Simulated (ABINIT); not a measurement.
# BaLiF3 (Pm-3m): G0W0 in ABINIT against the wavefunction cutoff in GW, part 2 of 2

How does the gap of BaLiF3 (Pm-3m) converge in the wavefunction cutoff in GW?

ABINIT 10.8.3; LDA and many-body steps on it, plane waves. Known limits of the many-body steps: not at the basis limit; no spin-orbit coupling; coarse k mesh.

So far. Step 2 (Screening, 2×2×2 mesh, 43 bands, screening to 106.1 eV): Local fields lower ε∞ by 7 %. On a Γ-centred mesh this coarse the value itself is usually too large, while a short band sum pulls it down. Step 5 (18 Ha): The gap on the mesh goes from 6.55 eV to 10.06 eV, a correction of +3.51 eV.

### Step 7. 27 Ha

This step: G0W0 on LDA, plane waves, norm-conserving pseudopotentials.

Contents of run.abi:

```
acell 3*1.0 Angstrom
rprim 
  3.988581640000 0.000000000000 0.000000000000
  0.000000000000 3.988581640000 0.000000000000
  0.000000000000 0.000000000000 3.988581640000
ntypat 3
znucl 56 3 9
natom 5
typat 1 2 3 3 3
xred 
  0.000000000000 0.000000000000 0.000000000000
  0.500000000000 0.500000000000 0.500000000000
  0.000000000000 0.500000000000 0.500000000000
  0.500000000000 0.500000000000 0.000000000000
  0.500000000000 0.000000000000 0.500000000000
pp_dirpath "pseudos"
pseudos "Ba.upf, Li.upf, F.upf"
ecut 36
ngkpt 2 2 2
nshiftk 1
shiftk 0 0 0
kptopt 1
chksymbreak 0
istwfk *1
occopt 1
irdwfk 1
optdriver 4
nband 43
gwcalctyp 0
ecutsigx 27
symsigma 1
nkptgw 1
kptgw 
  0.0000000000 0.0000000000 0.0000000000
bdgw 
  15 19
ecuteps 3.9
irdscr 1
ppmodel 1
ecutwfn 27
indata_prefix "in"
outdata_prefix "out"
tmpdata_prefix "tmp"
```

Command:

```
$ OMP_NUM_THREADS=1 mpirun -n 4 abinit run.abi > log
```

Output:

```text
.Version 10.8.3 of ABINIT. v10.8.2 released Aug 2026.

 Symmetries : space group Pm -3 m (#221); Bravais cP (primitive cubic)
[... echo of the input left out ...]
== DATASET  1 ==================================================================
-   mpi_nproc: 4, omp_nthreads: 1 (-1 if OMP is not activated)

--- !DatasetInfo
iteration_state: {dtset: 1, }
dimensions: {natom: 5, nkpt: 4, mband: 43, nsppol: 1, nspinor: 1, nspden: 1, mpw: 2897, }
cutoff_energies: {ecut:  27.0, pawecutdg:  -1.0, }
[...]
17   1.789 -22.498 -29.782   5.497   0.801  -0.249 -23.929  -1.431   0.358
       18   8.340 -10.222  -4.966  -2.757   0.881  -0.135  -8.020   2.202  10.542
       19   8.340 -10.222  -4.966  -2.757   0.881  -0.135  -8.020   2.202  10.542

== END DATASET(S) ==============================================================
================================================================================

 -outvars: echo values of variables after computation  --------
           etotal      0.0000000000E+00
            nband          43
             nkpt           4
          spgroup         221
 [... the other variables as echoed above ...]

 Calculation completed.
```

Elapsed: 3.1 s, on 4 MPI ranks of Arm Neoverse V1, shared host; peak memory 0.4 GiB; 12 s of CPU time.

Numbers from this step:

```
G0W0 gap on the points computed              : 10.18 eV
starting gap on the mesh                     : 6.550 eV
k of the valence top                         : 0, 0, 0
k of the conduction bottom                   : 0, 0, 0
least direct G0W0 gap on the computed points : 10.18 eV
```

Against the run before, the gap moves by +0.119 eV.

### Step 8. Screening, 2×2×2 mesh, 43 bands, screening to 106.1 eV

This step: RPA screening on LDA, plane waves, norm-conserving pseudopotentials.

run.abi: that of step 7 with these lines changed.

```diff
@@ -26,16 +26,8 @@
 irdwfk 1
-optdriver 4
+optdriver 3
 nband 43
-gwcalctyp 0
-ecutsigx 27
-symsigma 1
-nkptgw 1
-kptgw 
-  0.0000000000 0.0000000000 0.0000000000
-bdgw 
-  15 19
 ecuteps 3.9
-irdscr 1
-ppmodel 1
-ecutwfn 27
+inclvkb 2
+awtr 1
+symchi 1
 indata_prefix "in"
```

Output:

```text
.Version 10.8.3 of ABINIT. v10.8.2 released Aug 2026.

 Symmetries : space group Pm -3 m (#221); Bravais cP (primitive cubic)
[... echo of the input left out ...]
== DATASET  1 ==================================================================
-   mpi_nproc: 4, omp_nthreads: 1 (-1 if OMP is not activated)

--- !DatasetInfo
iteration_state: {dtset: 1, }
dimensions: {natom: 5, nkpt: 4, mband: 43, nsppol: 1, nspinor: 1, nspden: 1, mpw: 4468, }
cutoff_energies: {ecut:  36.0, pawecutdg:  -1.0, }
[...]
--------------------------------------------------------------------------------
[... chi0 elements left out ...]
 For q-point:  0.000010 0.000020 0.000030
  dielectric constant =   2.6396
  dielectric constant without local fields =   2.8390

  Average fulfillment of the sum rule on Im[epsilon] for q-point    1 :     28.00  [%]
[... wings left out ...]
  q-point number  2        q = ( 0.500000, 0.000000, 0.000000) [r.l.u.]
--------------------------------------------------------------------------------
[... chi0 elements left out ...]
  Average fulfillment of the sum rule on Im[epsilon] for q-point    2 :     38.94  [%]

 [... 2 further q-points ...]
```

It took 5.1 s on 4 MPI ranks; peak memory 0.47 GiB; 20 s of CPU time.

This step gave:

| Quantity | Value |
| --- | --- |
| ε∞ with local fields, on this mesh, along the program's q direction | 2.640 |
| the same without local fields | 2.839 |
| plasma frequency | 27.18 eV |
| plane waves in the screening matrix | 171 |

### Step 9. 36 Ha

This step: G0W0 on LDA, plane waves, norm-conserving pseudopotentials.

run.abi: that of step 8 with these lines changed.

```diff
@@ -26,8 +26,15 @@
 irdwfk 1
-optdriver 3
+optdriver 4
 nband 43
+gwcalctyp 0
+ecutsigx 36
+symsigma 1
+nkptgw 1
+kptgw 
+  0.0000000000 0.0000000000 0.0000000000
+bdgw 
+  15 19
 ecuteps 3.9
-inclvkb 2
-awtr 1
-symchi 1
+irdscr 1
+ppmodel 1
 indata_prefix "in"
```

Output:

```text
.Version 10.8.3 of ABINIT. v10.8.2 released Aug 2026.

 Symmetries : space group Pm -3 m (#221); Bravais cP (primitive cubic)
[... echo of the input left out ...]
== DATASET  1 ==================================================================
-   mpi_nproc: 4, omp_nthreads: 1 (-1 if OMP is not activated)

--- !DatasetInfo
iteration_state: {dtset: 1, }
dimensions: {natom: 5, nkpt: 4, mband: 43, nsppol: 1, nspinor: 1, nspden: 1, mpw: 4468, }
cutoff_energies: {ecut:  36.0, pawecutdg:  -1.0, }
[...]
17   1.789 -22.500 -29.824   5.502   0.801  -0.249 -23.958  -1.459   0.331
       18   8.340 -10.222  -4.967  -2.756   0.881  -0.135  -8.020   2.202  10.542
       19   8.340 -10.222  -4.967  -2.756   0.881  -0.135  -8.020   2.202  10.542

== END DATASET(S) ==============================================================
================================================================================

 -outvars: echo values of variables after computation  --------
           etotal      0.0000000000E+00
            nband          43
             nkpt           4
          spgroup         221
 [... the other variables as echoed above ...]

 Calculation completed.
```

Elapsed: 3.6 s, on 4 MPI ranks; peak memory 0.6 GiB; 14 s of CPU time.

This step gave:

```yaml
g0w0_gap_on_the_points_computed: 10.21 eV
starting_gap_on_the_mesh: 6.550 eV
k_of_the_valence_top: 0, 0, 0
k_of_the_conduction_bottom: 0, 0, 0
least_direct_g0w0_gap_on_the_computed_points: 10.21 eV
```

Against the run before, the gap moves by +0.027 eV.

### Step 10. Side by side

Times are wall times on 4 MPI ranks of Arm Neoverse V1, shared host, good to a factor of about two. A run's time includes the screening step that it read.

```
    run   mesh  bands  screening cutoff (eV)  DFT gap (eV)  gap on the mesh (eV)  direct (eV)  ε∞ used   time
10.8 Ha  2×2×2     43                  106.1         6.550                 9.779        9.779     2.76    6 s
  18 Ha  2×2×2     43                  106.1         6.550                10.065       10.065     2.67  6.8 s
  27 Ha  2×2×2     43                  106.1         6.550                10.184       10.184     2.64  7.2 s
  36 Ha  2×2×2     43                  106.1         6.550                10.211       10.211     2.64  8.7 s
```

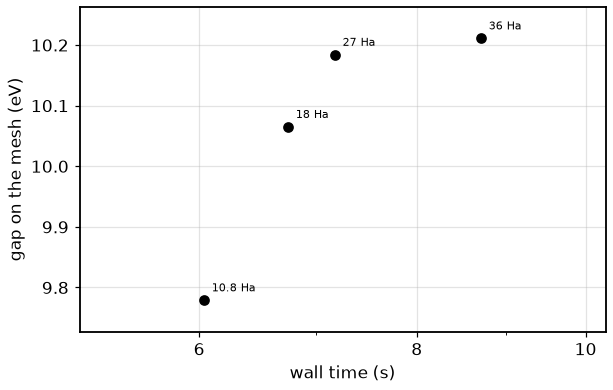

Result against wall time.

### Step 11. Results

```
10.8 Ha      : 9.779 eV
18 Ha        : 10.065 eV
27 Ha        : 10.184 eV
36 Ha        : 10.211 eV
known limits : not at the basis limit; no spin-orbit coupling; coarse k mesh
```

What this shows: The setting moved: wavefunction cutoff in GW. From 10.8 Ha to 36 Ha the gap moves by +0.43 eV. The last step still moves it by +0.027 eV. Bands and screening cutoff are coupled, so a series along one setting does not show full convergence. The exchange cutoff follows the wavefunction cutoff here. Bands and cutoff are finite, so the gap is not at the basis limit. The miss can reach some tenths of an eV and take either sign; the mesh is an error of its own. In the G0W0 runs levels were corrected at 1 k point alone, so a gap called «on the mesh» is the least over those, and an edge elsewhere would be missed. The 2×2×2 mesh is coarse for this cell, which bears on the long-range parts of exchange and screening. This is the ideal cubic cell; many perovskites, halides above all, are cubic only on average, and local tilts or off-centring can widen the gap. The many-body steps are scalar-relativistic: spin-orbit coupling is not in them.

[Paths, hosts, dates, memory and timing lines, banners, echoed tables and standing remarks are left out of the program output.]

[Logs are printed without paths, hosts, clocks, repeated set-up lines and the standing remarks that a program may print on its own settings, such as how far it seeks lower states.]

[Runs of the session that timed out or met a known fault of the program may be left out.]

[Hosts, paths, dates, database ids (printed as entryN), source tags and the programs' standing remarks are cut or masked in the printed files.]

[G0W0 gaps are taken among the corrected bands and points alone; a level outside them can change the order at an edge.]

[Where the unnamed code stands beside ABINIT at settings called matched, ABINIT's density can come from a denser mesh and the files from another edition; pairs whose starting gaps differed by over 0.03 eV were left out, so agreement reads better than it is.]
